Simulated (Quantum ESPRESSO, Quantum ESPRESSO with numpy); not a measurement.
# Band extrema and thermoelectric coefficients of KI, part 3 of 3

Aim: where do the bands of KI have their extrema, how heavy are electrons and holes, and what Seebeck coefficient follows?

Quantum ESPRESSO 7.5; DFT LDA, scalar-relativistic, plane waves, PseudoDojo norm-conserving pseudopotentials.

So far, gap on the ground-state mesh (eV): step 2 (a first look on a coarse mesh) 3.60; step 3 (ground state) 3.60.

### Step 5. Curvature at the band edges

Central differences along 13 directions give the curvature at each extremum. Two step lengths are used, which the caption names.

Contents of bands.in:

```
&CONTROL
  verbosity = 'high'
  calculation = 'bands'
  prefix      = 'x'
  outdir      = './tmp'
  pseudo_dir  = './pseudo'
/
&SYSTEM
  nbnd = 16
  ibrav       = 0
  nat         = 2
  ntyp        = 2
  ecutwfc     = 72.0
  occupations = 'fixed'
/
&ELECTRONS
  diago_full_acc = .true.
  diago_thr_init = 1.0d-9
  conv_thr         = 1.0d-12
  mixing_beta      = 0.7
  electron_maxstep = 100
/
ATOMIC_SPECIES
 K      39.0983  K.upf
 I     126.9045  I.upf
CELL_PARAMETERS angstrom
     0.000000000    3.532775000    3.532775000
     3.532775000    0.000000000    3.532775000
     3.532775000    3.532775000    0.000000000
ATOMIC_POSITIONS crystal
 K      0.000000000   0.000000000   0.000000000
 I      0.500000000   0.500000000   0.500000000
K_POINTS crystal
 106
   0.000000000  0.000000000  0.000000000 1
   0.000000000  0.004498069  0.004498069 1
   0.004498069  0.000000000  0.004498069 1
   0.004498069  0.004498069  0.000000000 1
   0.003180615  0.003180615  0.006361230 1
  -0.003180615  0.003180615  0.000000000 1
   0.003180615  0.006361230  0.003180615 1
  -0.003180615  0.000000000  0.003180615 1
      [... 98 more points cut here ...]
```

Started as:

```
> OMP_NUM_THREADS=1 mpirun -n 8 pw.x -nk 8 -in bands.in > bands.out
```

Log:

```text
[banner, memory and clock lines left out]
Program PWSCF v.7.5

     Atomic positions and unit cell read from directory:
     ./tmp/x.save/

     Message from routine setup:
     using ibrav=0 with symmetry is DISCOURAGED, use correct ibrav instead

     G-vector sticks info

     bravais-lattice index     =            0
     lattice parameter (alat)  =       9.4413  a.u.
     unit-cell volume          =     595.0789 (a.u.)^3
     number of atoms/cell      =            2
     number of atomic types    =            2
     number of electrons       =        16.00
     number of Kohn-Sham states=           16
     kinetic-energy cutoff     =      72.0000  Ry
     charge density cutoff     =     288.0000  Ry
     Exchange-correlation= SLA  PW   NOGX NOGC
                           (   1   4   0   0   0   0   0)

     celldm(1)=   9.441258  celldm(2)=   0.000000  celldm(3)=   0.000000
     celldm(4)=   0.000000  celldm(5)=   0.000000  celldm(6)=   0.000000

     crystal axes: (cart. coord. in units of alat)
               a(1) = (   0.000000   0.707107   0.707107 )
               a(2) = (   0.707107   0.000000   0.707107 )
               a(3) = (   0.707107   0.707107   0.000000 )

     reciprocal axes: (cart. coord. in units 2 pi/alat)
               b(1) = ( -0.707107  0.707107  0.707107 )
               b(2) = (  0.707107 -0.707107  0.707107 )
               b(3) = (  0.707107  0.707107 -0.707107 )

     PseudoPot. # 1 for K  read from file:
     ./pseudo/K.upf
     Pseudo is Norm-conserving + core correction, Zval =  9.0
     Using radial grid of 2170 points,  6 beta functions with:
                l(1) =   0
                l(2) =   0
                l(3) =   1
                l(4) =   1
                l(5) =   2
                l(6) =   2

     PseudoPot. # 2 for I  read from file:
     ./pseudo/I.upf
     Pseudo is Norm-conserving + core correction, Zval =  7.0
     Using radial grid of 1182 points,  6 beta functions with:
                l(1) =   0
                l(2) =   0
                l(3) =   1
                l(4) =   1
                l(5) =   2
                l(6) =   2

     atomic species   valence    mass     pseudopotential
     K                 9.00    39.09830     K ( 1.00)
     I                 7.00   126.90450     I ( 1.00)

     48 Sym. Ops., with inversion, found

   Cartesian axes

     site n.     atom                  positions (alat units)
         1        K      tau(   1) = (   0.0000000   0.0000000   0.0000000  )
         2        I      tau(   2) = (   0.7071068   0.7071068   0.7071068  )

   Crystallographic axes

     site n.     atom                  positions (cryst. coord.)
         1        K      tau(   1) = (  0.0000000  0.0000000  0.0000000  )
         2        I      tau(   2) = (  0.5000000  0.5000000  0.5000000  )

     number of k points=   106
                       cart. coord. in units 2pi/alat
        k(    1) = (   0.0000000   0.0000000   0.0000000), wk =   0.0188679
        k(    2) = (   0.0063612   0.0000000  -0.0000000), wk =   0.0188679
        k(    3) = (   0.0000000   0.0063612  -0.0000000), wk =   0.0188679
        k(    4) = (   0.0000000   0.0000000   0.0063612), wk =   0.0188679
        k(    5) = (   0.0044981   0.0044981   0.0000000), wk =   0.0188679
        k(    6) = (   0.0044981  -0.0044981   0.0000000), wk =   0.0188679
        [...]

                       cryst. coord.
        k(    1) = (   0.0000000   0.0000000   0.0000000), wk =   0.0188679
        k(    2) = (   0.0000000   0.0044981   0.0044981), wk =   0.0188679
        k(    3) = (   0.0044981   0.0000000   0.0044981), wk =   0.0188679
        k(    4) = (   0.0044981   0.0044981   0.0000000), wk =   0.0188679
        k(    5) = (   0.0031806   0.0031806   0.0063612), wk =   0.0188679
        k(    6) = (  -0.0031806   0.0031806  -0.0000000), wk =   0.0188679
        [...]

     Dense  grid:    49229 G-vectors     FFT dimensions: (  54,  54,  54)

     Dynamical RAM for                 wfc:       1.50 MB

     Dynamical RAM for     wfc (w. buffer):       1.50 MB

     Dynamical RAM for           str. fact:       1.50 MB

     Dynamical RAM for           local pot:       0.00 MB

     Dynamical RAM for          nlocal pot:       3.37 MB

     Dynamical RAM for                qrad:       2.73 MB

     Dynamical RAM for          rho,v,vnew:       5.86 MB

     Dynamical RAM for           G-vectors:       3.19 MB

     Dynamical RAM for          h,s,v(r/c):       0.05 MB

     Dynamical RAM for          <psi|beta>:       0.01 MB

     Dynamical RAM for                 psi:       3.00 MB

     Dynamical RAM for                hpsi:       3.00 MB

     Dynamical RAM for      wfcinit/wfcrot:       3.00 MB

     The potential is recalculated from file :
     ./tmp/x.save/charge-density

     Starting wfcs are    9 randomized atomic wfcs +    7 random wfcs

     Band Structure Calculation
     Davidson diagonalization with overlap

     Computing kpt #:     1  of    14 on this pool

     Computing kpt #:     2  of    14 on this pool

     Computing kpt #:     3  of    14 on this pool

     Computing kpt #:     4  of    14 on this pool

     Computing kpt #:     5  of    14 on this pool

     Computing kpt #:     6  of    14 on this pool

     Computing kpt #:     7  of    14 on this pool

     Computing kpt #:     8  of    14 on this pool

     Computing kpt #:     9  of    14 on this pool

     Computing kpt #:    10  of    14 on this pool

     Computing kpt #:    11  of    14 on this pool

     Computing kpt #:    12  of    14 on this pool

     Computing kpt #:    13  of    14 on this pool

     Computing kpt #:    14  of    14 on this pool

     ethr =  1.00E-09,  avg # of iterations = 82.8

     End of band structure calculation

          k = 0.0000 0.0000 0.0000 (  6183 PWs)   bands (ev):

   -27.0792 -10.7616 -10.7616 -10.7616  -9.5127   1.1084   1.1084   1.1084
     4.7117   7.4088   7.4088   7.4088   8.1710   8.1710  10.6358  13.5809

          k = 0.0064 0.0000-0.0000 (  6183 PWs)   bands (ev):

   -27.0792 -10.7616 -10.7616 -10.7616  -9.5126   1.1078   1.1083   1.1083
     4.7125   7.4082   7.4093   7.4093   8.1711   8.1714  10.6369  13.5780

          k = 0.0000 0.0064-0.0000 (  6183 PWs)   bands (ev):

   -27.0792 -10.7616 -10.7616 -10.7616  -9.5126   1.1078   1.1083   1.1083
     4.7125   7.4082   7.4093   7.4093   8.1711   8.1714  10.6369  13.5781

          k = 0.0000 0.0000 0.0064 (  6183 PWs)   bands (ev):

   -27.0792 -10.7616 -10.7616 -10.7616  -9.5126   1.1078   1.1083   1.1083
     4.7125   7.4082   7.4093   7.4093   8.1711   8.1714  10.6369  13.5779

     [... levels at further points cut ...]
          k = 0.0138-0.0138-0.0138 (  6177 PWs)   bands (ev):

   -27.0792 -10.7624 -10.7616 -10.7616  -9.5115   1.1006   1.1069   1.1069
     4.7227   7.4058   7.4131   7.4131   8.1753   8.1753  10.6500  13.5155

     XML data file, pseudopotentials, collected wavefunctions
```

Run time: 16 s. Hardware: 8 MPI ranks of Intel Xeon 6975P-C (Granite Rapids), shared host; peak memory 0.08 GiB.

Numbers from this step:

| Quantity | Value |
| --- | --- |
| gap | 3.603 eV |
| least direct gap at the extrema | 3.603 eV |

Principal masses from central differences at 0.008 and 0.03 1/Å; none where several bands meet, where no mass tensor could be fitted or where the gap at the point is too small for a parabola; 0.04 and 0.08 1/Å away from Γ, extrapolated to zero step, since the plane-wave count jumps with k. Band extrema:

```csv
band,point,k1,k2,k3,valleys in the zone,degeneracy,E - E_VBM (eV),direct gap there (eV),m1 (m_e),m2 (m_e),m3 (m_e),DOS mass of one valley (m_e),conductivity mass (m_e),non-parabolicity (1/eV)
conduction,Γ,0,0,0,1,1,3.603,3.603,0.312,0.312,0.312,0.312,0.312,-
valence,Γ,0,0,0,1,3,0,3.603,-,-,-,-,-,-
```

Cartesian directions of the cell. Directional masses, by row:

```csv
band,point,branch from the edge,offset from the edge (eV),m along 100 (m_e),m along 010 (m_e),m along 001 (m_e),m along 110 (m_e),m along 101 (m_e),m along 011 (m_e),m along 111 (m_e)
conduction,Γ,1,0,0.312,0.312,0.312,0.312,0.312,0.312,0.312
valence,Γ,1,0,2.5,2.5,2.5,2.49,2.49,2.49,2.35
valence,Γ,2,0,2.5,2.5,2.5,2.28,2.28,2.28,2.35
valence,Γ,3,0,0.431,0.431,0.431,0.438,0.438,0.438,0.44
```

The band alignment (eV, zero at the valence-band maximum):

|  | energy (eV) |
| --- | --- |
| conduction Γ | 3.60 |
| valence Γ | 0.00 |
| valence Γ | 0.00 |
| valence Γ | 0.00 |

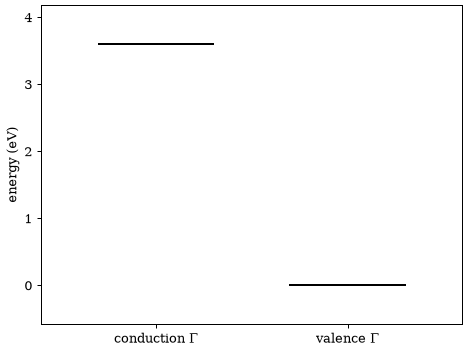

Band alignment.

The refined gap is 3.603 eV, within a few meV of the value on the ground-state mesh. The valence top is threefold here, which spin–orbit coupling would split.

### Step 6. Boltzmann transport at constant relaxation time

The bands are interpolated by star functions and summed on a fine mesh. With rigid bands and one relaxation time τ, the Seebeck coefficient is free of τ and the conductivities scale with it.

This step: DFT LDA, scalar-relativistic, plane waves, PseudoDojo norm-conserving pseudopotentials (Quantum ESPRESSO with numpy post-processing).

Numbers from this step:

```yaml
hole_density_of_states_mass_at_300_k: 4.18 m_e, all valleys
electron_density_of_states_mass_at_300_k: 0.319 m_e, all valleys; rough where light
gap_used: 3.603 eV
```

Rigid bands, constant relaxation time; rows that the mesh does not resolve are left out; x, y and z agree. Transport, by row, the first 40 of 47 rows:

| T (K) | doping (cm^-3, + holes) | mu - E_VBM (eV) | S x (uV/K) | sigma/tau x (1/(Ω m s)) | kappa_e/tau x (W/(m K s)) | S² sigma/tau x (W/(m K² s)) | R_H, B along z (cm³/C) | Lorenz number (1e-8 V²/K²) | conductivity mass (m_e) | minority/majority carriers | mean S with tau ~ 1/DOS (uV/K) |
| --- | --- | --- | --- | --- | --- | --- | --- | --- | --- | --- | --- |
| 300 | -1.00e21 | 4.47 | -11.3 | 5.04e19 | 3.68e14 | 6.40e9 | -0.0062 | 2.43 | 0.559 | 1.70e-76 | -0.2 |
| 300 | -3.00e20 | 4.052 | -23.8 | 2.01e19 | 1.46e14 | 1.14e10 | -0.0208 | 2.42 | 0.42 | 6.00e-69 | -10 |
| 300 | -1.00e20 | 3.834 | -45.3 | 7.73e18 | 5.43e13 | 1.58e10 | -0.0625 | 2.34 | 0.365 | 8.50e-65 | -26.2 |
| 300 | -3.00e19 | 3.706 | -93.7 | 2.50e18 | 1.62e13 | 2.19e10 | -0.208 | 2.16 | 0.338 | 4.00e-62 | -64.5 |
| 300 | -1.00e19 | 3.643 | -162.8 | 8.54e17 | 5.09e12 | 2.26e10 | -0.624 | 1.99 | 0.33 | 1.40e-60 | -125.1 |
| 300 | -3.00e18 | 3.599 | -255.5 | 2.59e17 | 1.47e12 | 1.69e10 | -2.08 | 1.89 | 0.327 | 2.50e-59 | -212.1 |
| 300 | -1.00e18 | 3.566 | -346.7 | 8.65e16 | 4.82e11 | 1.04e10 | -6.24 | 1.86 | 0.326 | 2.60e-58 | -301.4 |
| 300 | -1.00e17 | 3.505 | -543.5 | 8.66e15 | 4.79e10 | 2.56e9 | -62.4 | 1.84 | 0.325 | 2.80e-56 | -497.4 |
| 300 | 1.00e17 | 0.1983 | 874.1 | 1.21e15 | 6.56e9 | 9.21e8 | 98.8 | 1.81 | 2.34 | 2.80e-56 | 819.2 |
| 300 | 1.00e18 | 0.1387 | 675.7 | 1.20e16 | 6.56e10 | 5.50e9 | 9.88 | 1.81 | 2.34 | 2.80e-58 | 620.8 |
| 300 | 3.00e18 | 0.1103 | 581.1 | 3.62e16 | 1.97e11 | 1.22e10 | 3.29 | 1.81 | 2.34 | 3.10e-59 | 526.3 |
| 300 | 1.00e19 | 0.0788 | 477.6 | 1.20e17 | 6.57e11 | 2.75e10 | 0.988 | 1.82 | 2.34 | 2.80e-60 | 422.9 |
| 300 | 3.00e19 | 0.0496 | 383.8 | 3.60e17 | 1.97e12 | 5.31e10 | 0.33 | 1.83 | 2.34 | 3.00e-61 | 329.4 |
| 300 | 1.00e20 | 0.0157 | 282.9 | 1.19e18 | 6.62e12 | 9.55e10 | 0.0991 | 1.85 | 2.36 | 2.40e-62 | 229.6 |
| 300 | 3.00e20 | -0.0203 | 196 | 3.50e18 | 2.01e13 | 1.35e11 | 0.0332 | 1.91 | 2.41 | 2.00e-63 | 145.1 |
| 300 | 1.00e21 | -0.0751 | 114.9 | 1.09e19 | 6.78e13 | 1.44e11 | 0.0101 | 2.07 | 2.58 | 7.20e-65 | 68.8 |
| 600 | -1.00e21 | 4.465 | -23.2 | 5.01e19 | 7.34e14 | 2.70e10 | -0.00622 | 2.44 | 0.563 | 2.20e-38 | 1.2 |
| 600 | -3.00e20 | 4.046 | -46.9 | 1.99e19 | 2.79e14 | 4.38e10 | -0.0209 | 2.33 | 0.424 | 2.40e-34 | -20.3 |
| 600 | -1.00e20 | 3.823 | -87.4 | 7.57e18 | 9.87e13 | 5.78e10 | -0.0626 | 2.17 | 0.372 | 5.40e-32 | -54.5 |
| 600 | -3.00e19 | 3.684 | -160.2 | 2.42e18 | 2.87e13 | 6.21e10 | -0.209 | 1.98 | 0.349 | 2.60e-30 | -119.5 |
| 600 | -1.00e19 | 3.602 | -243.7 | 8.23e17 | 9.28e12 | 4.89e10 | -0.626 | 1.88 | 0.342 | 3.90e-29 | -198.9 |
| 600 | -3.00e18 | 3.531 | -343.2 | 2.49e17 | 2.75e12 | 2.93e10 | -2.08 | 1.84 | 0.34 | 5.10e-28 | -296.5 |
| 600 | -1.00e18 | 3.471 | -436.6 | 8.31e16 | 9.11e11 | 1.58e10 | -6.25 | 1.83 | 0.339 | 4.80e-27 | -389.2 |
| 600 | -1.00e17 | 3.351 | -634.5 | 8.32e15 | 9.09e10 | 3.35e9 | -62.5 | 1.82 | 0.339 | 5.00e-25 | -586.8 |
| 600 | 1.00e17 | 0.4575 | 973.4 | 1.02e15 | 1.09e10 | 9.68e8 | 105 | 1.78 | 2.76 | 5.00e-25 | 907.3 |
| 600 | 1.00e18 | 0.3384 | 775 | 1.02e16 | 1.09e11 | 6.14e9 | 10.5 | 1.78 | 2.76 | 5.00e-27 | 708.9 |
| 600 | 3.00e18 | 0.2816 | 680.3 | 3.06e16 | 3.28e11 | 1.42e10 | 3.49 | 1.78 | 2.76 | 5.50e-28 | 614.3 |
| 600 | 1.00e19 | 0.2192 | 576.7 | 1.02e17 | 1.09e12 | 3.40e10 | 1.05 | 1.78 | 2.76 | 5.00e-29 | 510.7 |
| 600 | 3.00e19 | 0.1619 | 482.4 | 3.06e17 | 3.28e12 | 7.11e10 | 0.349 | 1.79 | 2.76 | 5.50e-30 | 416.3 |
| 600 | 1.00e20 | 0.0981 | 379.7 | 1.01e18 | 1.09e13 | 1.46e11 | 0.105 | 1.79 | 2.78 | 4.80e-31 | 313.8 |
| 600 | 3.00e20 | 0.0369 | 288.2 | 2.99e18 | 3.27e13 | 2.49e11 | 0.0351 | 1.82 | 2.82 | 4.90e-32 | 222.4 |
| 600 | 1.00e21 | -0.0397 | 194.7 | 9.48e18 | 1.07e14 | 3.59e11 | 0.0107 | 1.89 | 2.97 | 3.30e-33 | 128.8 |
| 900 | -3.00e20 | 4.035 | -69.1 | 1.96e19 | 3.94e14 | 9.37e10 | -0.0209 | 2.23 | 0.432 | 1.30e-22 | -32.3 |
| 900 | -1.00e20 | 3.804 | -123.5 | 7.36e18 | 1.36e14 | 1.12e11 | -0.0629 | 2.05 | 0.383 | 7.50e-21 | -81.4 |
| 900 | -3.00e19 | 3.647 | -207.2 | 2.33e18 | 3.99e13 | 1.00e11 | -0.209 | 1.9 | 0.363 | 1.90e-19 | -160.5 |
| 900 | -1.00e19 | 3.542 | -295.3 | 7.90e17 | 1.31e13 | 6.89e10 | -0.628 | 1.85 | 0.357 | 2.20e-18 | -246.4 |
| 900 | -3.00e18 | 3.442 | -396.6 | 2.38e17 | 3.91e12 | 3.75e10 | -2.09 | 1.82 | 0.355 | 2.70e-17 | -346.8 |
| 900 | -1.00e18 | 3.355 | -490.6 | 7.96e16 | 1.30e12 | 1.92e10 | -6.28 | 1.82 | 0.354 | 2.50e-16 | -440.5 |
| 900 | -1.00e17 | 3.175 | -688.7 | 7.97e15 | 1.30e11 | 3.78e9 | -62.8 | 1.81 | 0.354 | 2.50e-14 | -638.4 |
| 900 | 1.00e17 | 0.7463 | 1036 | 8.41e14 | 1.22e10 | 9.03e8 | 112 | 1.62 | 3.35 | 2.50e-14 | 965.2 |

Mean of the diagonal. Seebeck coefficient against p-type doping:

```csv
p-type doping (cm^-3),300 K (μV/K),600 K (μV/K),900 K (μV/K)
1.0e17,874,973,1036
1.0e18,676,775,838
3.0e18,581,680,743
1.0e19,478,577,640
3.0e19,384,482,545
1.0e20,283,380,442
3.0e20,196,288,349
1.0e21,115,195,251
```

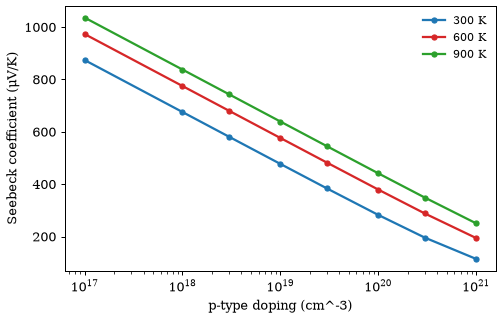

Seebeck coefficient against p-type doping.

The density of states has structure finer than the step of the table below, so its rows give means over 0.5 eV, whole bins alone (the curve runs from -1.5 to 5.1 eV). Peaks (eV: height): -1.02: 9.46, -0.38: 17.3.

The density of states by energy, zero at the valence-band maximum; means over each step:

| energy (eV) | density of states (states/eV/cell) |
| --- | --- |
| -1.0 | 3.54 |
| -0.5 | 6.96 |
| 0.0 | 1.24 |
| 0.5 | 0 |
| 1.0 | 0 |
| 1.5 | 0 |
| 2.0 | 0 |
| 2.5 | 0 |
| 3.0 | 0 |
| 3.5 | 0.00844 |
| 4.0 | 0.0921 |
| 4.5 | 0.230 |

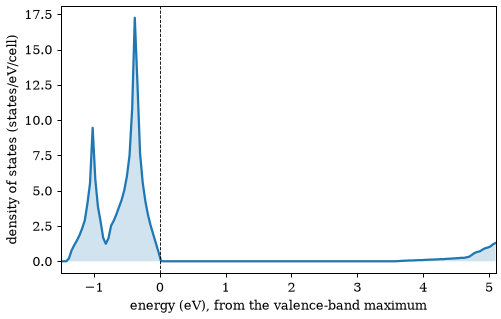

Density of states, plotted against energy.

Settings: bands on 16×16×16 points, 940 star functions (5 a point), sums on 99×99×99; no shift of the gap.

The thermal density-of-states mass of electrons, 0.32 mₑ, agrees with 0.31 mₑ from the curvature and the valley count.

### Step 7. Outcome

```json
{
  "gap": "3.603 eV, direct",
  "valence-band maximum": "Γ",
  "conduction-band minimum": "Γ",
  "electron masses (mₑ)": "0.312, 0.312, 0.312",
  "hole masses along [100], from the top branch down (mₑ)": "2.5, 2.5, 0.431",
  "hole masses along [111], from the top branch down (mₑ)": "2.35, 2.35, 0.44",
  "Seebeck coefficient at 300 K, n-type 1e19 cm⁻³ (x, y, z)": "-163, -163, -163 µV/K",
  "Seebeck coefficient at 300 K, p-type 1e19 cm⁻³ (x, y, z)": "478, 478, 478 µV/K"
}
```

What this shows: KI has a direct gap of 3.60 eV at this level, from Γ to Γ, with conductivity masses of 0.31 mₑ (from the curvature) for electrons and 2.3 mₑ (thermal average) for holes. The conduction valley is nearly isotropic. The valence top is 3-fold degenerate, so holes have several branches whose masses depend on direction. Spin–orbit coupling, left out here, would split a branch off, which lowers the hole density of states and the p-type Seebeck coefficient. At 1e20 cm⁻³ and 300 K the power factor over τ is larger for holes, by a factor of 6.0; equal relaxation times are assumed, which favours heavy bands. Between 1e17 and 1e18 cm⁻³ the Seebeck coefficient of holes falls by 198 µV/K, the (k/e) ln 10 = 198 µV/K a decade of a non-degenerate gas. Holes in wide-gap halides tend to trap themselves and hop, and such crystals are hard to dope, so the p-type rows are formal. Semilocal functionals usually give gaps that are too small, and light masses that are too light along with them. Spin–orbit coupling is left out, which can shift and split bands of the heavier elements.

[Launcher and loader lines and one remark on files are left out of these logs.]

[Logs are printed without paths, hosts, clocks, repeated set-up lines and the standing remarks that a program may print on its own settings, such as how far it seeks lower states.]

[Hosts, paths, dates, database ids (printed as entryN), source tags and the programs' standing remarks are cut or masked in the printed files.]
